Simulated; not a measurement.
# Ga: one candidate of a structure search, part 2 of 3

The task: take a trial cell of Ga to zero force and stress.

DFT PBE, scalar-relativistic, plane waves, PAW.

## Step 3: Rough relaxation on the coarse mesh

Edit input.yaml of step 2 so:

```diff
@@ -31 +31,6 @@
   eigenvalues: true
+relax:
+  adjacent_minimum: "off"
+  f_tol: 0.04
+  max_steps: 70
+  cell: { stress_tol: 0.4 }
```

Run with:

```bash
$ dft run input.yaml --threads 1 --pin off --max-ram 2560MiB --backend cpu --events-out ev --progress --plain --runs-dir out
```

What it wrote:

```text
Warning: RAYON_NUM_THREADS=1 ignored (pool sized by the plan → 1); use --threads N
Engine: dft, aarch64-unknown-linux-gnu
Pseudopotentials: kind: paw
Pseudopotential: Ga, paw, valence charge 13, recommended cutoff 420 eV (normal), Ga.paw
Functional definition: PBE
  parameter kappa = 0.804
  parameter beta = 0.06672455060314922
  exchange = pbe_x(kappa = kappa, mu = beta*pi^2/3)
  correlation = pbe_c(beta = beta)
Crystal: 12 atoms, lattice volume = 201.928 Å³
Basis set: ecut = 420 eV, 3911 PW (Γ), exchange–correlation on 80×80×80 points (8 copies of the dense FFT grid, shifted against one another)
Bands: 94, of which v1, the nominal top of the filled ones, is band 78 counted from 1 (77 counted from 0)
Symmetry: 24 space group operations
Space group: Pa-3 (ITA 205), of the structure as read, at distance tolerance 5.9e-5 Å
k-points: 11 of 64
Non-local potential: Ga, projectors of the file, l = 0: 2, l = 1: 2, l = 2: 3, l = 3: 1
PAW form: soft (Blöchl's): semilocal exchange-correlation on the pseudo side does not see the compensation charge
PAW one-centre angular grid: Ga, 590 points (default); XC on 64 Gauss nodes
Initial density: superposition of atomic densities (neutral atoms: chi_scale 0, normalization atom), corrected by the library's trained network
Initial wavefunctions: pseudopotential atomic-orbital guess
Functional: x = pbe(κ = 0.804, μ = 0.2195149727645171), c = pbe(β = 0.06672455060314922)
SCF iter   1: F=—  HF=-45392.366676 eV  |F-HF|=—  |Δ(HF+E_count)|=         —  Δρ=1.25e-3  dr2=3.21e-3  ethr=1.77e-3  ⟨swp⟩=6.1  Hψ=3627  notcnv=0  defer=10
preconditioner: auto → Resta (q_TF=auto, 2.613 Å⁻¹)  ε∞=5.0  [insulator: Δε(μ)=0.128 eV  Ē_g=16.235 eV  σ=0.100 eV  W_gap=0.61  n_scr=56 (ndim 8)  ℏωp=32.6 eV  f_vac=0.000  D(μ)=7.29/eV (n_scr^D=56)  ε∞_Penn≈5.0]
SCF iter   2: F=—  HF=-45392.366680 eV  |F-HF|=—  |Δ(HF+E_count)|=   4.25e-6  Δρ=6.03e-4  dr2=7.97e-4  ethr=2.06e-6  ⟨swp⟩=2.0  Hψ=2037  notcnv=0  defer=16
SCF iter   3: F=—  HF=-45392.366701 eV  |F-HF|=—  |Δ(HF+E_count)|=   2.13e-5  Δρ=2.82e-4  dr2=1.20e-4  ethr=5.11e-7  ⟨swp⟩=2.0  Hψ=1805  notcnv=0  defer=16
SCF iter   4: F=—  HF=-45392.366625 eV  |F-HF|=—  |Δ(HF+E_count)|=   7.69e-5  Δρ=8.18e-5  dr2=9.04e-6  ethr=7.72e-8  ⟨swp⟩=2.0  Hψ=1805  notcnv=0  defer=16
SCF iter   5: F=—  HF=-45392.366601 eV  |F-HF|=—  |Δ(HF+E_count)|=   2.32e-5  Δρ=2.25e-5  dr2=7.09e-7  ethr=5.80e-9  ⟨swp⟩=2.0  Hψ=1805  notcnv=0  defer=16
SCF iter   6: F=—  HF=-45392.366601 eV  |F-HF|=—  |Δ(HF+E_count)|=   1.89e-7  Δρ=9.05e-6  dr2=1.19e-7  ethr=6.41e-11  ⟨swp⟩=10.6  Hψ=5454  notcnv=0
SCF iter   7: F=-45392.366601 eV  HF=-45392.366601 eV  |F-HF|=3.56e-8  |Δ(HF+E_count)|=   3.90e-8  Δρ=4.44e-6  dr2=2.74e-8  ethr=6.41e-11  ⟨swp⟩=4.9  Hψ=4195  notcnv=0
SCF 1 converged in 7 iterations: F = -45392.366601 eV  dr2 = 2.74e-8
relax step   1: F+E_penalty+E_count = -45392.36660108 eV  Δ(F+E_penalty+E_count) = +0.000e0 eV  max|allowed force component| = 2.871e-1 eV/Å  Δτ_max = 0.0000 Å  P = +18.750 GPa  Ω = 201.928 Å³  (7 SCF iters, dr2 threshold 1.00e-7 eV, accepted)
Crystal: 12 atoms, lattice volume = 233.011 Å³
Basis set: ecut = 420 eV, 4553 PW (Γ), exchange–correlation on 80×80×80 points (8 copies of the dense FFT grid, shifted against one another)
Initial density: handed on by an earlier stage of this run
Initial wavefunctions: those handed on with the density
iter 1 solved again at ethr=5.65e-5 eV; its pass at ethr=3.10e-3 eV (dr2=8.82e-2 eV) is discarded
SCF iter   1: F=—  HF=-45394.545278 eV  |F-HF|=—  |Δ(HF+E_count)|=         —  Δρ=6.63e-3  dr2=8.68e-2  ethr=5.65e-5  ⟨swp⟩=2.6  Hψ=6440  notcnv=0
preconditioner: auto → Kerker (q_TF=auto, 2.552 Å⁻¹)  [metal: Δε(μ)=0.034 eV  Ē_g=15.753 eV  σ=0.100 eV  W_gap=0.19  n_scr=80 (ndim 8)  ℏωp=30.4 eV  f_vac=0.000  D(μ)=9.23/eV (n_scr^D=80)]
SCF iter   2: F=—  HF=-45394.527422 eV  |F-HF|=—  |Δ(HF+E_count)|=   1.79e-2  Δρ=3.49e-3  dr2=2.80e-2  ethr=5.56e-5  ⟨swp⟩=2.0  Hψ=1833  notcnv=0
SCF iter   3: F=—  HF=-45394.521661 eV  |F-HF|=—  |Δ(HF+E_count)|=   5.76e-3  Δρ=1.60e-3  dr2=5.57e-3  ethr=1.79e-5  ⟨swp⟩=2.0  Hψ=1773  notcnv=0
SCF iter   4: F=—  HF=-45394.519215 eV  |F-HF|=—  |Δ(HF+E_count)|=   2.45e-3  Δρ=5.62e-4  dr2=4.74e-4  ethr=3.57e-6  ⟨swp⟩=2.0  Hψ=1899  notcnv=0
SCF iter   5: F=—  HF=-45394.519500 eV  |F-HF|=—  |Δ(HF+E_count)|=   2.85e-4  Δρ=1.09e-4  dr2=3.96e-5  ethr=3.04e-7  ⟨swp⟩=2.9  Hψ=1928  notcnv=0
SCF iter   6: F=—  HF=-45394.519510 eV  |F-HF|=—  |Δ(HF+E_count)|=   9.66e-6  Δρ=3.79e-5  dr2=4.38e-6  ethr=2.54e-8  ⟨swp⟩=2.9  Hψ=1953  notcnv=0
SCF iter   7: F=-45394.519510 eV  HF=-45394.519511 eV  |F-HF|=1.04e-6  |Δ(HF+E_count)|=   7.92e-7  Δρ=1.86e-5  dr2=5.05e-7  ethr=7.69e-10  ⟨swp⟩=9.3  Hψ=5507  notcnv=0
SCF 2 converged in 7 iterations: F = -45394.519510 eV  dr2 = 5.05e-7
relax step   2: F+E_penalty+E_count = -45394.51950975 eV  Δ(F+E_penalty+E_count) = -2.153e0 eV  max|allowed force component| = 1.304e-1 eV/Å  Δτ_max = 0.0023 Å  P = +5.117 GPa  Ω = 233.011 Å³  energy of the carried Pulay correction = -1.129e-2 eV  (7 SCF iters, dr2 threshold 1.20e-6 eV, accepted)
Crystal: 12 atoms, lattice volume = 247.057 Å³
Basis set: ecut = 420 eV, 4801 PW (Γ), exchange–correlation on 80×80×80 points (8 copies of the dense FFT grid, shifted against one another)
iter 1 solved again at ethr=6.83e-6 eV; its pass at ethr=3.10e-3 eV (dr2=1.07e-2 eV) is discarded
SCF iter   1: F=—  HF=-45394.808149 eV  |F-HF|=—  |Δ(HF+E_count)|=         —  Δρ=2.22e-3  dr2=1.09e-2  ethr=6.83e-6  ⟨swp⟩=2.5  Hψ=5442  notcnv=0
preconditioner: auto → Kerker (q_TF=auto, 2.527 Å⁻¹)  [metal: Δε(μ)=0.041 eV  Ē_g=15.465 eV  σ=0.100 eV  W_gap=0.23  n_scr=80 (ndim 8)  ℏωp=29.5 eV  f_vac=0.000  D(μ)=9.82/eV (n_scr^D=80)]
SCF iter   2: F=—  HF=-45394.806228 eV  |F-HF|=—  |Δ(HF+E_count)|=   1.92e-3  Δρ=1.26e-3  dr2=3.85e-3  ethr=6.83e-6  ⟨swp⟩=2.0  Hψ=1833  notcnv=0
SCF iter   3: F=—  HF=-45394.805629 eV  |F-HF|=—  |Δ(HF+E_count)|=   6.00e-4  Δρ=5.10e-4  dr2=5.73e-4  ethr=2.47e-6  ⟨swp⟩=2.0  Hψ=1874  notcnv=0
SCF iter   4: F=—  HF=-45394.805417 eV  |F-HF|=—  |Δ(HF+E_count)|=   2.12e-4  Δρ=1.80e-4  dr2=6.27e-5  ethr=3.67e-7  ⟨swp⟩=2.0  Hψ=1899  notcnv=0
SCF iter   5: F=—  HF=-45394.805448 eV  |F-HF|=—  |Δ(HF+E_count)|=   3.08e-5  Δρ=3.91e-5  dr2=5.46e-6  ethr=4.02e-8  ⟨swp⟩=2.0  Hψ=1901  notcnv=0
SCF iter   6: F=-45394.805448 eV  HF=-45394.805449 eV  |F-HF|=7.31e-7  |Δ(HF+E_count)|=   9.94e-7  Δρ=1.77e-5  dr2=6.36e-7  ethr=7.69e-10  ⟨swp⟩=8.5  Hψ=5366  notcnv=0
SCF 3 converged in 6 iterations: F = -45394.805448 eV  dr2 = 6.36e-7
relax step   3: F+E_penalty+E_count = -45394.80544796 eV  Δ(F+E_penalty+E_count) = -2.859e-1 eV  max|allowed force component| = 5.929e-2 eV/Å  Δτ_max = 0.0094 Å  P = +1.402 GPa  Ω = 247.057 Å³  energy of the carried Pulay correction = -1.588e-2 eV  (6 SCF iters, dr2 threshold 1.20e-6 eV, accepted)
[... 11 lines left out ...]
relax step   4: F+E_penalty+E_count = -45394.83630486 eV  Δ(F+E_penalty+E_count) = -3.086e-2 eV  max|allowed force component| = 1.757e-2 eV/Å  Δτ_max = 0.0243 Å  P = -0.148 GPa  Ω = 254.080 Å³  energy of the carried Pulay correction = -1.807e-2 eV  (6 SCF iters, dr2 threshold 1.20e-6 eV, accepted)
Basis set: ecut = 420 eV, 4945 PW (Γ), exchange–correlation on 90×90×90 points (8 copies of the dense FFT grid, shifted against one another)
Initial wavefunctions: pseudopotential atomic-orbital guess (no wavefunctions were taken with the density)
iter 1 solved again at ethr=5.28e-7 eV; its pass at ethr=3.10e-3 eV (dr2=8.24e-4 eV) is discarded
SCF iter   1: F=—  HF=-45394.743936 eV  |F-HF|=—  |Δ(HF+E_count)|=         —  Δρ=2.72e-3  dr2=5.14e-4  ethr=5.28e-7  ⟨swp⟩=2.3  Hψ=5837  notcnv=0
preconditioner: auto → Kerker (q_TF=auto, 2.515 Å⁻¹)  [metal: Δε(μ)=0.050 eV  Ē_g=15.335 eV  σ=0.100 eV  W_gap=0.28  n_scr=80 (ndim 8)  ℏωp=29.1 eV  f_vac=0.000  D(μ)=9.87/eV (n_scr^D=80)]
SCF iter   2: F=—  HF=-45394.836726 eV  |F-HF|=—  |Δ(HF+E_count)|=   9.28e-2  Δρ=1.39e-3  dr2=1.38e-4  ethr=3.30e-7  ⟨swp⟩=2.0  Hψ=1906  notcnv=0
SCF iter   3: F=—  HF=-45394.864184 eV  |F-HF|=—  |Δ(HF+E_count)|=   2.75e-2  Δρ=4.41e-4  dr2=1.58e-5  ethr=8.83e-8  ⟨swp⟩=2.0  Hψ=1904  notcnv=0
SCF iter   4: F=—  HF=-45394.867234 eV  |F-HF|=—  |Δ(HF+E_count)|=   3.05e-3  Δρ=4.02e-5  dr2=3.05e-6  ethr=1.01e-8  ⟨swp⟩=2.0  Hψ=1892  notcnv=0
SCF iter   5: F=—  HF=-45394.867201 eV  |F-HF|=—  |Δ(HF+E_count)|=   3.32e-5  Δρ=1.25e-5  dr2=7.36e-7  ethr=1.95e-9  ⟨swp⟩=2.0  Hψ=1899  notcnv=0
SCF iter   6: F=—  HF=-45394.867201 eV  |F-HF|=—  |Δ(HF+E_count)|=   3.44e-8  Δρ=7.62e-6  dr2=2.43e-7  ethr=4.71e-10  ⟨swp⟩=2.0  Hψ=1897  notcnv=0
SCF iter   7: F=—  HF=-45394.867201 eV  |F-HF|=—  |Δ(HF+E_count)|=   2.80e-8  Δρ=4.26e-6  dr2=6.91e-8  ethr=1.56e-10  ⟨swp⟩=2.1  Hψ=1898  notcnv=0
SCF iter   8: F=—  HF=-45394.867201 eV  |F-HF|=—  |Δ(HF+E_count)|=   1.41e-8  Δρ=1.37e-6  dr2=8.74e-9  ethr=4.43e-11  ⟨swp⟩=3.0  Hψ=1963  notcnv=0
SCF iter   9: F=-45394.867201 eV  HF=-45394.867201 eV  |F-HF|=7.28e-12  |Δ(HF+E_count)|=   1.07e-9  Δρ=2.05e-7  dr2=1.68e-10  ethr=4.92e-12  ⟨swp⟩=4.9  Hψ=3031  notcnv=0
SCF 5 converged in 9 iterations: F = -45394.867201 eV  dr2 = 1.68e-10
relax step   5: F+E_penalty+E_count = -45394.86720127 eV  Δ(F+E_penalty+E_count) = -3.090e-2 eV  max|allowed force component| = 1.751e-2 eV/Å  Δτ_max = 0.0000 Å  P = +0.089 GPa  Ω = 254.080 Å³  stress off target by 8.95e-2 GPa  SCF on the basis re-selected at this cell (its energy is not comparable with the rows above)  (9 SCF iters)
basis re-selected at this cell: Δ(F+E_penalty+E_count) = -3.090e-2 eV, ΔP = +0.237 GPa vs the last step (what re-selecting the basis moved, of the pressure what is left beyond the Pulay correction that the steps carried, after the strain that the cell walked since its last selection, with what the two solves' SCF thresholds leave and, on support functions, any second-order correction that the steps lacked; it is no measure of the basis error at this ecutwfc). The dense FFT grid was sized anew with the basis: this SCF ran on 45×45×45 points, the steps before it on 40×40×40, so part of this shift can come from that change (see relax.cell in the input reference). This SCF's stress stands 8.95e-2 GPa from its target on what of the cell is left free (relax.cell.stress_tol is 4.00e-1 GPa) and its largest allowed force component is 1.75e-2 eV/Å (relax.f_tol is 4.00e-2 eV/Å): within both
SCF converged after 9 iterations
Free energy (F): -45394.867201 eV
Harris-Foulkes:  -45394.867201 eV  (|F-HF|=7.28e-12)
Internal energy: -45394.817861 eV  (E = F + TS)
E sigma→0 (E₀):  -45394.842531 eV
Entropy (-TS):   -0.049340 eV (-4.112 meV/atom)
Fermi energy:    8.082570 eV
--- Per-component energies (eV) ---
  E_band       = -669.392618
  E_kinetic    = 1374.289488
  E_local      = -23145.934531  (includes V_loc(G=0)·N_el)
  E_nonlocal   = 5062.621322
  E_hartree    = 10798.361296
  E_xc         = -830.342318
  E_vxc        = -694.757352  (∫ρ·V_xc dr)
  E_paw        = -23823.328392  (= ΣΔE_a)
  E_vpaw       = -4862.333176  (= ΣTr[D̂ρ^β])
  E_aug_tail   = -0.001490  (compensation charges beyond the density's cutoff)
  E_ewald      = -14830.483237
  E_smearing   = -0.049340  (= −TS)
  E_closure    = -0.000000  (closes the sum)
  Σ components = -45394.867201   (vs F -45394.867201, Δ=0.00e0)
--- Forces (eV/Å), atoms counted from 1 ---
  atom   1  Ga     0.00000000    -0.00000000    -0.00000000
  atom   2  Ga    -0.00000000     0.00000000    -0.00000000
  atom   3  Ga    -0.00000000    -0.00000000     0.00000000
  atom   4  Ga     0.00000000    -0.00000000     0.00000000
  atom   5  Ga    -0.01750917     0.01750917    -0.01750917
  atom   6  Ga     0.01750917    -0.01750917    -0.01750917
  atom   7  Ga    -0.01750917    -0.01750917     0.01750917
  atom   8  Ga     0.01750917     0.01750917     0.01750917
  atom   9  Ga    -0.01750917    -0.01750917    -0.01750917
  atom  10  Ga     0.01750917     0.01750917    -0.01750917
  atom  11  Ga    -0.01750917     0.01750917     0.01750917
  atom  12  Ga     0.01750917    -0.01750917     0.01750917
  max |Σ_I F_I| component: 6.94e-18 eV/Å
--- Stress (GPa, compression-positive) ---
        0.089466       0.000000       0.000000
        0.000000       0.089466      -0.000000
        0.000000      -0.000000       0.089466
  P = ⅓ Tr σ = 0.0895 GPa (0.895 kbar)
--- Band table (eV; the first three rows and the last of 11) ---
  k-point 0: bands = ["-6.9823", "-6.9823", "-6.9823", "-6.9788", "-6.9788", "-6.9788", "-6.9758", "-6.9758", "-6.8764", "-6.8230", "-6.8230", "-6.8230", "-6.8067", "-6.8067", "-6.8067", "-6.7932", "-6.7932", "-6.7932", "-6.7837", "-6.7837", "-6.7684", "-6.7684", "-6.7684", "-6.7478", "-6.7478", "-6.7478", "-6.7411", "-6.7411", "-6.7411", "-6.7222", "-6.7222", "-6.7137", "-6.7137", "-6.7125", "-6.7125", "-6.7125", "-6.6788", "-6.6586", "-6.6586", "-6.6586", "-6.6452", "-6.6452", "-6.6452", "-6.6380", "-6.6091", "-6.6091", "-6.6091", "-6.6015", "-6.6015", "-6.5502", "-6.5502", "-6.5502", "-6.5243", "-6.5243", "-6.5243", "-6.4334", "-6.4334", "-6.4334", "-6.4291", "-6.4291", "-2.2657", "0.8543", "0.8543", "0.8543", "2.0399", "2.0399", "2.0399", "4.0735", "4.0735", "4.0735", "4.1293", "5.6376", "5.6376", "5.6376", "6.0109", "6.0109", "7.3597", "7.3597", "7.3597", "7.6179", "8.5041", "8.5041", "8.5041", "10.8426", "10.8426", "10.8426", "11.7262", "12.4072", "12.6533", "12.6533", "14.2388", "14.2388", "14.2388", "15.7934"]
  k-point 1: bands = ["-6.9823", "-6.9819", "-6.9740", "-6.9722", "-6.9686", "-6.9660", "-6.9628", "-6.9612", "-6.8780", "-6.8438", "-6.8412", "-6.8350", "-6.8175", "-6.8163", "-6.8144", "-6.8071", "-6.8056", "-6.7965", "-6.7909", "-6.7898", "-6.7800", "-6.7795", "-6.7757", "-6.7720", "-6.7611", "-6.7560", "-6.7515", "-6.7465", "-6.7354", "-6.7332", "-6.7281", "-6.7179", "-6.7080", "-6.7064", "-6.7022", "-6.6932", "-6.6856", "-6.6723", "-6.6600", "-6.6572", "-6.6320", "-6.6286", "-6.6258", "-6.6047", "-6.5932", "-6.5877", "-6.5851", "-6.5807", "-6.5800", "-6.5431", "-6.5426", "-6.5409", "-6.5338", "-6.5271", "-6.5237", "-6.4479", "-6.4441", "-6.4431", "-6.4390", "-6.4346", "-2.0361", "-0.2302", "1.0443", "1.0548", "2.1342", "2.2489", "2.9442", "3.1109", "3.3254", "4.0570", "4.1251", "5.4318", "5.7277", "5.8086", "6.4192", "6.5482", "7.2017", "7.7696", "7.7844", "8.1028", "8.3442", "8.5991", "9.3258", "9.9635", "10.7860", "11.5211", "11.7933", "12.4162", "12.7623", "12.9441", "13.4131", "13.7744", "14.3514", "14.4681"]
  k-point 2: bands = ["-6.9824", "-6.9824", "-6.9681", "-6.9681", "-6.9517", "-6.9517", "-6.9323", "-6.9323", "-6.8756", "-6.8756", "-6.8739", "-6.8739", "-6.8324", "-6.8324", "-6.8179", "-6.8179", "-6.8041", "-6.8041", "-6.7963", "-6.7963", "-6.7888", "-6.7888", "-6.7856", "-6.7856", "-6.7674", "-6.7674", "-6.7568", "-6.7568", "-6.7343", "-6.7343", "-6.7161", "-6.7161", "-6.7000", "-6.7000", "-6.6823", "-6.6823", "-6.6792", "-6.6792", "-6.6657", "-6.6657", "-6.6243", "-6.6243", "-6.5998", "-6.5998", "-6.5739", "-6.5739", "-6.5722", "-6.5722", "-6.5500", "-6.5500", "-6.5437", "-6.5437", "-6.5089", "-6.5089", "-6.4845", "-6.4845", "-6.4685", "-6.4685", "-6.4431", "-6.4431", "-1.3483", "-1.3483", "1.4088", "1.4088", "2.0708", "2.0708", "2.8187", "2.8187", "3.2920", "3.2920", "5.0312", "5.0312", "6.2080", "6.2080", "6.5071", "6.5071", "7.1908", "7.1908", "8.2515", "8.2515", "9.0092", "9.0092", "10.2876", "10.2876", "10.6857", "10.6857", "12.1483", "12.1483", "12.6788", "12.6788", "13.1703", "13.1703", "14.1159", "14.1159"]
  k-point 10: bands = ["-6.9555", "-6.9555", "-6.9555", "-6.9555", "-6.9317", "-6.9317", "-6.9317", "-6.9317", "-6.8789", "-6.8789", "-6.8789", "-6.8789", "-6.8744", "-6.8744", "-6.8744", "-6.8744", "-6.8091", "-6.8091", "-6.8091", "-6.8091", "-6.7611", "-6.7611", "-6.7611", "-6.7611", "-6.7572", "-6.7572", "-6.7572", "-6.7572", "-6.7423", "-6.7423", "-6.7423", "-6.7423", "-6.6880", "-6.6880", "-6.6880", "-6.6880", "-6.6730", "-6.6730", "-6.6730", "-6.6730", "-6.6169", "-6.6169", "-6.6169", "-6.6169", "-6.5808", "-6.5808", "-6.5808", "-6.5808", "-6.5604", "-6.5604", "-6.5604", "-6.5604", "-6.4613", "-6.4613", "-6.4613", "-6.4613", "-6.4451", "-6.4451", "-6.4451", "-6.4451", "0.2574", "0.2574", "0.2574", "0.2574", "0.7309", "0.7309", "0.7309", "0.7309", "6.9388", "6.9388", "6.9388", "6.9388", "7.5370", "7.5370", "7.5370", "7.5370", "7.6731", "7.6731", "7.6731", "7.6731", "8.7698", "8.7698", "8.7698", "8.7698", "10.1603", "10.1603", "10.1603", "10.1603", "10.3963", "10.3963", "10.3963", "10.3963", "15.2952", "15.2952"]
--- Relaxed structure (4 steps of the walk, 4 accepted, 1 SCFs on fresh bases) ---
  F+E_penalty+E_count = -45394.86720127 eV   max|allowed force component| = 1.751e-2 eV/Å   (the final SCF, on the basis selected at the relaxed cell)
  cell:  # Å, volume = 254.0802 Å³
    - [6.333692063822011, -3.59506922952284e-33, -5.135813185032629e-34]
    - [-2.8246972517679458e-33, 6.333692063822011, 0.0]
    - [-1.5407439555097887e-33, 0.0, 6.333692063822011]
  atoms:
    - { symbol: Ga, position: [1.2320268864199839e-20, -3.0800672160498943e-21, 6.468141153704458e-20] }
    - { symbol: Ga, position: [0.49999999999999994, -3.0800672160497736e-21, 0.49999999999999994] }
    - { symbol: Ga, position: [0.49999999999999994, 0.49999999999999994, 6.468141153704456e-20] }
    - { symbol: Ga, position: [1.2320268864198941e-20, 0.49999999999999994, 0.49999999999999994] }
    - { symbol: Ga, position: [0.622552008033877, 0.8774479919661227, 0.12255200803387707] }
    - { symbol: Ga, position: [0.8774479919661227, 0.12255200803387707, 0.622552008033877] }
    - { symbol: Ga, position: [0.12255200803387707, 0.622552008033877, 0.8774479919661227] }
    - { symbol: Ga, position: [0.3774479919661229, 0.3774479919661229, 0.3774479919661229] }
    - { symbol: Ga, position: [0.622552008033877, 0.622552008033877, 0.622552008033877] }
    - { symbol: Ga, position: [0.8774479919661227, 0.3774479919661229, 0.12255200803387707] }
    - { symbol: Ga, position: [0.12255200803387707, 0.8774479919661227, 0.3774479919661229] }
    - { symbol: Ga, position: [0.3774479919661229, 0.12255200803387707, 0.8774479919661227] }
```

Wall time 97 s (1 thread of Arm Neoverse V1, shared host); peak memory 0.59 GiB.

The steps of the relaxation:

| step | E - E(step 1) (eV/cell) | largest force component (eV/Å) | pressure (GPa) | volume (Å³) |
| --- | --- | --- | --- | --- |
| 1 | 0.0000 | 0.2871 | 18.75 | 201.93 |
| 2 | -2.1529 | 0.1304 | 5.12 | 233.01 |
| 3 | -2.4388 | 0.0593 | 1.40 | 247.06 |
| 4 | -2.4697 | 0.0176 | -0.15 | 254.08 |
| 5 | -2.5006 | 0.0175 | 0.09 | 254.08 |

Step 1 is the start. Step 5 repeats the geometry before it on a plane-wave basis chosen anew for that cell, so its energy need not be comparable with the rows above.

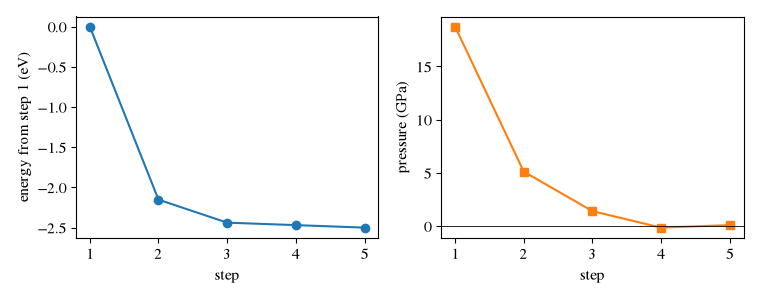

Energy and pressure along the relaxation.

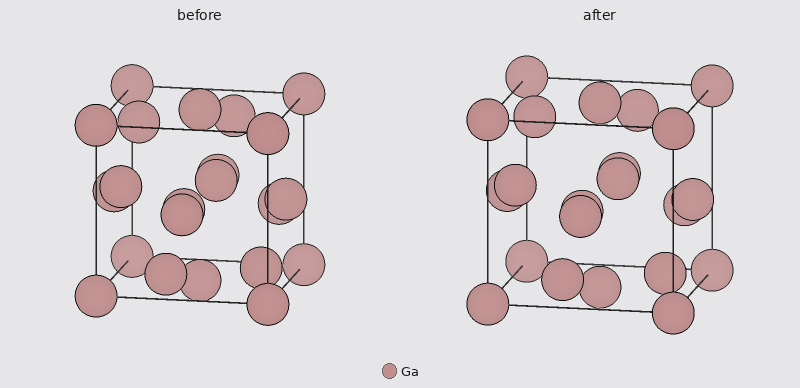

Before and after, at one scale.

|  | before | after | change |
| --- | --- | --- | --- |
| a (Å) | 5.867 | 6.334 | +8.0 % |
| b (Å) | 5.867 | 6.334 | +8.0 % |
| c (Å) | 5.867 | 6.334 | +8.0 % |
| volume (Å³/atom) | 16.83 | 21.17 | +25.8 % |
| shortest distance (Å) | 2.419 | 2.631 | +8.8 % |
| space group (0.01 Å) | Pa-3 | Pa-3 | same |

Forces and stress were held to the start's 24 operations: a distortion of lower symmetry was not tested.

[end of part 2 of 3]
